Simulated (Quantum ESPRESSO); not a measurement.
**FeBO3: parallel and opposed starts**

Does FeBO3 prefer parallel or opposed moments?

Method: LDA with U = 4.5 eV on Fe d (ortho-atomic projectors); plane waves with GBRV 1.5 LDA potentials, no spin-orbit coupling, in Quantum ESPRESSO 7.5.

**1. The starting structure**

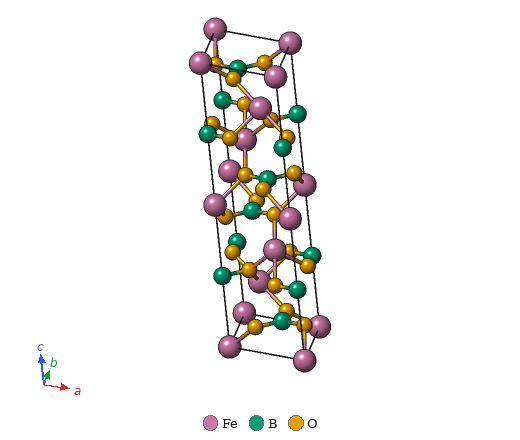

The cell as given, slightly off an axis (iron pink, boron teal, oxygen orange). This picture shows the conventional cell, with its axes. Bonds to atoms that aren't drawn are left out. Some periodic images of atoms are drawn too.

The cell comes from the Crystallography Open Database.

**2. Run 1 (ferro ++)**

The signs are those of the starting moments on the seeded atoms, the atoms that are given a moment.

pw.in reads:

```
&CONTROL
  calculation = 'scf'
  prefix = 'pwscf'
  outdir = './tmp'
  pseudo_dir = './pseudo'
  disk_io = 'nowf'
/
&SYSTEM
  ibrav = 0
  nat = 10
  ntyp = 3
  ecutwfc = 40
  ecutrho = 280
  nbnd = 54
  occupations = 'smearing'
  smearing = 'fd'
  degauss = 0.00367493
  nspin = 2
  starting_magnetization(1) = 0.25
  starting_magnetization(2) = 0
  starting_magnetization(3) = 0
/
&ELECTRONS
  conv_thr = 2d-08
  electron_maxstep = 150
  mixing_beta = 0.3
/
ATOMIC_SPECIES
Fe     55.8450 fe_lda_v1.5.uspp.F.UPF
B      10.8100 b_lda_v1.4.uspp.F.UPF
O      15.9990 o_lda_v1.2.uspp.F.UPF
CELL_PARAMETERS angstrom
   2.3130000000    1.3354111726    4.8310000000
  -2.3130000000    1.3354111726    4.8310000000
   0.0000000000   -2.6708223453    4.8310000000
ATOMIC_POSITIONS crystal
Fe      0.0000000000    0.0000000000    0.0000000000
Fe      0.5000000000    0.5000000000    0.5000000000
B       0.2500000000    0.2500000000    0.2500000000
B       0.7500000000    0.7500000000    0.7500000000
O       0.5481000000    0.9519000000    0.2500000000
O       0.2500000000    0.5481000000    0.9519000000
O       0.9519000000    0.2500000000    0.5481000000
O       0.4519000000    0.0481000000    0.7500000000
O       0.7500000000    0.4519000000    0.0481000000
O       0.0481000000    0.7500000000    0.4519000000
K_POINTS automatic
6 6 6 0 0 0
HUBBARD {ortho-atomic}
U Fe-3d 4.5000
```

The run is started by

```
$ OMP_NUM_THREADS=1 mpirun -n 4 pw.x -nk 4 -in pw.in > pw.out
```

What it wrote:

```text
Program PWSCF v.7.5 starts

     Message from routine setup:
     using ibrav=0 with symmetry is DISCOURAGED, use correct ibrav instead

     K-points division:     npool     =       4
     Subspace diagonalization in iterative solution of the eigenvalue problem:

     G-vector sticks info
     --------------------
     sticks:   dense  smooth     PW     G-vecs:    dense   smooth      PW
     Sum        1845    1043    325                47815    20671    3555

     Using Slab Decomposition

     bravais-lattice index     =            0
     lattice parameter (alat)  =      10.4315  a.u.
     unit-cell volume          =     604.1928 (a.u.)^3
     number of atoms/cell      =           10
     number of atomic types    =            3
     number of electrons       =        74.00
     number of Kohn-Sham states=           54
     kinetic-energy cutoff     =      40.0000  Ry
     charge density cutoff     =     280.0000  Ry
     scf convergence threshold =      2.0E-08
     mixing beta               =       0.3000
     number of iterations used =            8  plain     mixing
     Exchange-correlation= SLA  PZ   NOGX NOGC
                           (   1   1   0   0   0   0   0)
     Hubbard projectors: ortho-atomic
     Hubbard parameters of DFT+U (Dudarev formulation) in eV:
     U(Fe-3d) =  4.5000

     Internal variables: lda_plus_u =T, lda_plus_u_kind = 0

     Internal variables: orbital_resolved =F, hub_pot_fix =F, apply_U = F

     celldm(1)=  10.431537  celldm(2)=   0.000000  celldm(3)=   0.000000
     celldm(4)=   0.000000  celldm(5)=   0.000000  celldm(6)=   0.000000

     crystal axes: (cart. coord. in units of alat)
               a(1) = (   0.419012   0.241917   0.875160 )
               a(2) = (  -0.419012   0.241917   0.875160 )
               a(3) = (   0.000000  -0.483833   0.875160 )

     reciprocal axes: (cart. coord. in units 2 pi/alat)
               b(1) = (  1.193284  0.688943  0.380883 )
               b(2) = ( -1.193284  0.688943  0.380883 )
               b(3) = (  0.000000 -1.377886  0.380883 )

     PseudoPot. # 1 for Fe read from file:
     fe_lda_v1.5.uspp.F.UPF
     Pseudo is Ultrasoft + core correction, Zval = 16.0
     Generated by new atomic code, or converted to UPF format
     Using radial grid of  861 points,  6 beta functions with:
                l(1) =   0
                l(2) =   0
                l(3) =   1
                l(4) =   1
                l(5) =   2
                l(6) =   2
     Q(r) pseudized with  8 coefficients,  rinner =    1.000   1.000   1.000
                                                       1.000   1.000

     PseudoPot. # 2 for B  read from file:
     b_lda_v1.4.uspp.F.UPF
     Pseudo is Ultrasoft + core correction, Zval =  3.0
     Generated by new atomic code, or converted to UPF format
     Using radial grid of  781 points,  4 beta functions with:
                l(1) =   0
                l(2) =   0
                l(3) =   1
                l(4) =   1
     Q(r) pseudized with  8 coefficients,  rinner =    1.100   1.100   1.100

     PseudoPot. # 3 for O  read from file:
     o_lda_v1.2.uspp.F.UPF
     Pseudo is Ultrasoft + core correction, Zval =  6.0
     Generated by new atomic code, or converted to UPF format
     Using radial grid of  737 points,  5 beta functions with:
                l(1) =   0
                l(2) =   0
                l(3) =   1
                l(4) =   1
                l(5) =   2
     Q(r) pseudized with  8 coefficients,  rinner =    0.900   0.900   0.900
                                                       0.900   0.900

     atomic species   valence    mass     pseudopotential
     Fe               16.00    55.84500     Fe( 1.00)
     B                 3.00    10.81000     B ( 1.00)
     O                 6.00    15.99900     O ( 1.00)

     Starting magnetic structure
     atomic species   magnetization
     Fe              0.250
     B               0.000
     O               0.000

     12 Sym. Ops., with inversion, found ( 6 have fractional translation)

   Cartesian axes

     site n.     atom                  positions (alat units)
         1        Fe     tau(   1) = (   0.0000000   0.0000000   0.0000000  )
         2        Fe     tau(   2) = (   0.0000000  -0.0000000   1.3127404  )
         3        B      tau(   3) = (   0.0000000  -0.0000000   0.6563702  )
         4        B      tau(   4) = (  -0.0000000  -0.0000000   1.9691107  )
         5        O      tau(   5) = (  -0.1691969   0.2419165   1.5315305  )
         6        O      tau(   6) = (  -0.1249074  -0.2674871   1.5315305  )
         7        O      tau(   7) = (   0.2941043   0.0255706   1.5315305  )
         8        O      tau(   8) = (   0.1691969  -0.2419165   1.0939504  )
         9        O      tau(   9) = (   0.1249074   0.2674871   1.0939504  )
        10        O      tau(  10) = (  -0.2941043  -0.0255706   1.0939504  )

     number of k points=    32  Fermi-Dirac smearing, width (Ry)=  0.0037
                       cart. coord. in units 2pi/alat
        k(    1) = (   0.0000000   0.0000000   0.0000000), wk =   0.0046296
        k(    2) = (   0.0000000  -0.2296476   0.0634804), wk =   0.0277778
        k(    3) = (   0.0000000  -0.4592952   0.1269609), wk =   0.0277778
        k(    4) = (   0.0000000   0.6889428  -0.1904413), wk =   0.0138889
        k(    5) = (  -0.1988807  -0.1148238   0.1269609), wk =   0.0277778
        [... 27 further k-points ...]

     Dense  grid:    47815 G-vectors     FFT dimensions: (  60,  60,  60)

     Smooth grid:    20671 G-vectors     FFT dimensions: (  48,  48,  48)

     Check: negative core charge=   -0.000027
     Generating pointlists ...
     new r_m :   0.1516 (alat units)  1.5811 (a.u.) for type    1
     new r_m :   0.1030 (alat units)  1.0750 (a.u.) for type    2
     new r_m :   0.1030 (alat units)  1.0750 (a.u.) for type    3

     Initial potential from superposition of free atoms

     starting charge      71.9995, renormalised to      74.0000

     STARTING HUBBARD OCCUPATIONS:

     =================== HUBBARD OCCUPATIONS ===================
     ------------------------ ATOM    1 ------------------------
     Tr[ns(  1)] (up, down, total) =   5.00000  0.00000  5.00000
     Atomic magnetic moment for atom   1 =   5.00000
     [... lines left out ...]
     ------------------------ ATOM    2 ------------------------
     Tr[ns(  2)] (up, down, total) =   5.00000  0.00000  5.00000
     Atomic magnetic moment for atom   2 =   5.00000
     [... lines left out ...]
     Number of occupied Hubbard levels =   10.0000

     Atomic wfc used for Hubbard projectors are orthogonalized

     Starting wfcs are   58 randomized atomic wfcs

     Self-consistent Calculation

     iteration #  1     ecut=    40.00 Ry     beta= 0.30
     Davidson diagonalization with overlap
     ethr =  1.00E-02,  avg # of iterations =  3.8

     =================== HUBBARD OCCUPATIONS ===================
     ------------------------ ATOM    1 ------------------------
     Tr[ns(  1)] (up, down, total) =   4.96219  0.26156  5.22375
     Atomic magnetic moment for atom   1 =   4.70063
     [... lines left out ...]
     ------------------------ ATOM    2 ------------------------
     Tr[ns(  2)] (up, down, total) =   4.96219  0.26156  5.22375
     Atomic magnetic moment for atom   2 =   4.70063
     [... lines left out ...]
     Number of occupied Hubbard levels =   10.4475

     total energy              =    -706.99226739 Ry
     estimated scf accuracy    <       1.63814082 Ry

     total magnetization       =    10.00 Bohr mag/cell
     absolute magnetization    =    10.00 Bohr mag/cell

     iteration #  2     ecut=    40.00 Ry     beta= 0.30
     Davidson diagonalization with overlap
     ethr =  2.21E-03,  avg # of iterations =  1.5

     total energy              =    -707.28222207 Ry
     estimated scf accuracy    <       0.13104097 Ry

     total magnetization       =    10.00 Bohr mag/cell
     absolute magnetization    =    10.00 Bohr mag/cell

     iteration #  3     ecut=    40.00 Ry     beta= 0.30
     Davidson diagonalization with overlap
     ethr =  1.77E-04,  avg # of iterations =  3.3

     total energy              =    -707.29683519 Ry
     estimated scf accuracy    <       0.05712118 Ry

     total magnetization       =    10.00 Bohr mag/cell
     absolute magnetization    =    10.00 Bohr mag/cell

     [... further iterations left out ...]

     iteration #  9     ecut=    40.00 Ry     beta= 0.30
     Davidson diagonalization with overlap
     ethr =  1.76E-08,  avg # of iterations =  2.0

     total energy              =    -707.29982588 Ry
     estimated scf accuracy    <       0.00000293 Ry

     total magnetization       =    10.00 Bohr mag/cell
     absolute magnetization    =    10.00 Bohr mag/cell

     iteration # 10     ecut=    40.00 Ry     beta= 0.30
     Davidson diagonalization with overlap
     ethr =  3.96E-09,  avg # of iterations =  1.5

     total energy              =    -707.29982625 Ry
     estimated scf accuracy    <       0.00000008 Ry

     total magnetization       =    10.00 Bohr mag/cell
     absolute magnetization    =    10.00 Bohr mag/cell

     iteration # 11     ecut=    40.00 Ry     beta= 0.30
     Davidson diagonalization with overlap
     ethr =  1.02E-10,  avg # of iterations =  2.0

     total energy              =    -707.29982629 Ry
     estimated scf accuracy    <       0.00000005 Ry

     total magnetization       =    10.00 Bohr mag/cell
     absolute magnetization    =    10.00 Bohr mag/cell

     iteration # 12     ecut=    40.00 Ry     beta= 0.30
     Davidson diagonalization with overlap
     ethr =  6.33E-11,  avg # of iterations =  1.3

     Magnetic moment per site  (integrated on atomic sphere of radius R)
     atom   1 (R=0.152)  charge= 13.0161  magn=  4.0369
     atom   2 (R=0.152)  charge= 13.0161  magn=  4.0369
     atom   3 (R=0.103)  charge=  0.7647  magn=  0.0106
     atom   4 (R=0.103)  charge=  0.7647  magn=  0.0106
     atom   5 (R=0.103)  charge=  3.6608  magn=  0.1411
     atom   6 (R=0.103)  charge=  3.6608  magn=  0.1411
     atom   7 (R=0.103)  charge=  3.6608  magn=  0.1411
     atom   8 (R=0.103)  charge=  3.6608  magn=  0.1411
     atom   9 (R=0.103)  charge=  3.6608  magn=  0.1411
     atom  10 (R=0.103)  charge=  3.6608  magn=  0.1411

     End of self-consistent calculation

     =================== HUBBARD OCCUPATIONS ===================
     ------------------------ ATOM    1 ------------------------
     Tr[ns(  1)] (up, down, total) =   4.98610  0.65975  5.64585
     Atomic magnetic moment for atom   1 =   4.32635
     [... lines left out ...]
     ------------------------ ATOM    2 ------------------------
     Tr[ns(  2)] (up, down, total) =   4.98610  0.65975  5.64585
     Atomic magnetic moment for atom   2 =   4.32635
     [... lines left out ...]
     Number of occupied Hubbard levels =   11.2917

     [... lines left out ...]
     the Fermi energy is     9.0123 ev

!    total energy              =    -707.29982631 Ry
     estimated scf accuracy    <          1.2E-09 Ry
     smearing contrib. (-TS)   =      -0.00000001 Ry
     internal energy E=F+TS    =    -707.29982630 Ry

     The total energy is F=E-TS. E is the sum of the following terms:
     one-electron contribution =    -374.38818137 Ry
     hartree contribution      =     223.36513180 Ry
     xc contribution           =    -106.98337313 Ry
     ewald contribution        =    -449.47652747 Ry
     Hubbard energy            =       0.18312386 Ry

     total magnetization       =    10.00 Bohr mag/cell
     absolute magnetization    =    10.00 Bohr mag/cell

     convergence has been achieved in  12 iterations

=------------------------------------------------------------------------------=
   JOB DONE.
=------------------------------------------------------------------------------=
```

Elapsed: 68 s, on 4 MPI ranks of Arm Neoverse V2, shared host; peak memory 0.67 GiB.

Spin moment in the atom's sphere by atom:

| atom | spin moment in the atom's sphere (μB) |
| --- | --- |
| Fe1 | 4.04 |
| Fe2 | 4.04 |
| B3 | 0.01 |
| B4 | 0.01 |
| O5 | 0.14 |
| O6 | 0.14 |
| O7 | 0.14 |
| O8 | 0.14 |
| O9 | 0.14 |
| O10 | 0.14 |

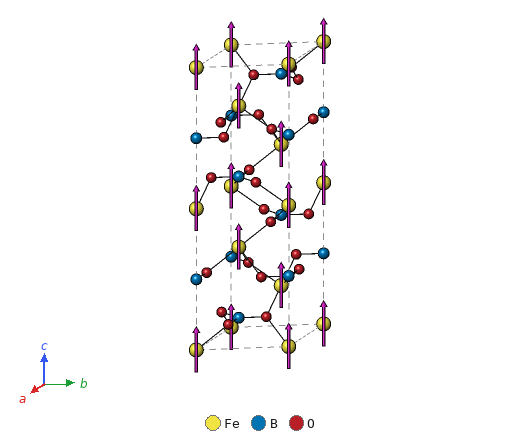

Spin moment in the atom's sphere as arrows, the longest 4.04 μB. Up and down stand for the sign. Arrows give size and sign along the axis of quantisation, drawn up and down the page. Bonds to atoms that aren't drawn are left out. Some periodic images of atoms are drawn too.

This step gave:

```
smearing term TS       : 9.03e-8 eV
magnetization          : 10 μB
absolute magnetization : 10.00 μB
final state            : ferromagnetic
```

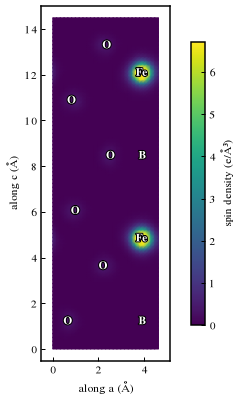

Spin density in the ac plane of the conventional cell at fractional y = 0.333, with atoms of Fe and B and O within 0.2 Å of it. The map starts off the cell's origin, so that atoms lie inside it.

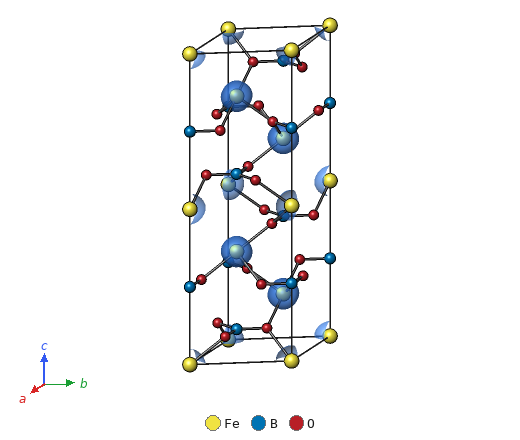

Surface of spin density = 0.59 e/Å³, which holds about 70 % of the integral of its size. Bonds to atoms that aren't drawn are left out.

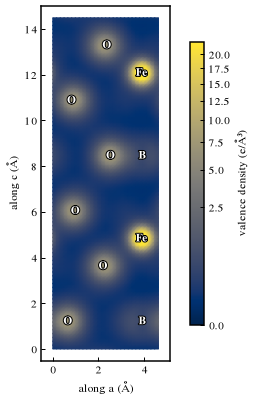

Valence density in the ac plane of the conventional cell at fractional y = 0.333, with atoms of Fe and B and O within 0.2 Å of it. It is the smooth field of the valence electrons, not physical close to the nuclei. The map starts off the cell's origin, so that atoms lie inside it. The colour scale is stretched toward low values.

(Continued in part 2 of 2.)

[Logs and program files are shortened in this print: banners, set-up blocks, solver, clock and traceback lines can be left out without a mark of their own.]

[Logs are printed without paths, hosts, clocks, repeated set-up lines and the standing remarks that a program may print on its own settings, such as how far it seeks lower states.]

[Hosts, paths, dates, database ids (printed as entryN), source tags and the programs' standing remarks are cut or masked in the printed files.]

[Where a cell is said to come from a database of computed structures, the database is the Materials Project.]
